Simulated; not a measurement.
# Monte Carlo for the magnet CrIr₃

CrIr₃ (space group Pm3̄m, No. 221), with a = 3.814 Å. Exchange couplings were computed with PBE (a plane-wave cutoff of 420 eV and 10 × 10 × 10 k-points), in the ferromagnetic state. A classical Heisenberg model with these couplings (pairs out to 10.8 Å, 512 spins in a periodic cell) was then sampled by Monte Carlo. The order parameter is 1 when all spins follow the pattern of the state that the couplings come from.

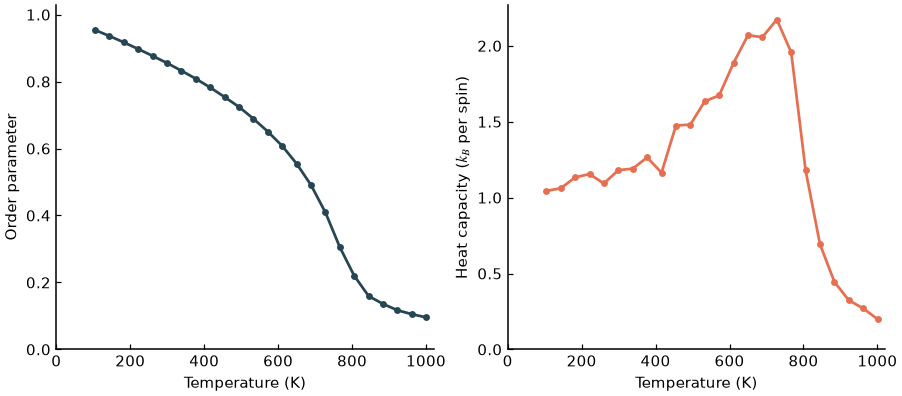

The heat capacity is highest at 728 K, and the order parameter falls through one half at 683 K. Mean-field theory with the same couplings gives 870 K, 20 % more: it leaves out fluctuations, and the small cell moves the peak down by a few per cent too. The heat capacity tends to about 1 k_B per spin at low temperature, as it must for classical spins; real, quantum spins freeze out and it goes to zero. Whether the real crystal orders in this way isn't compared here. The cell is a computed one from the Materials Project, not a measured one.

Measured cost: 13 min on 2 threads of Arm Neoverse V2, shared host (SCF, exchange couplings and bands, from a saved state, PBE, spin-polarised, CrIr3, 4 atoms, k-mesh 10×10×10, cutoff 420 eV). The earlier runs whose files it reads are not counted.
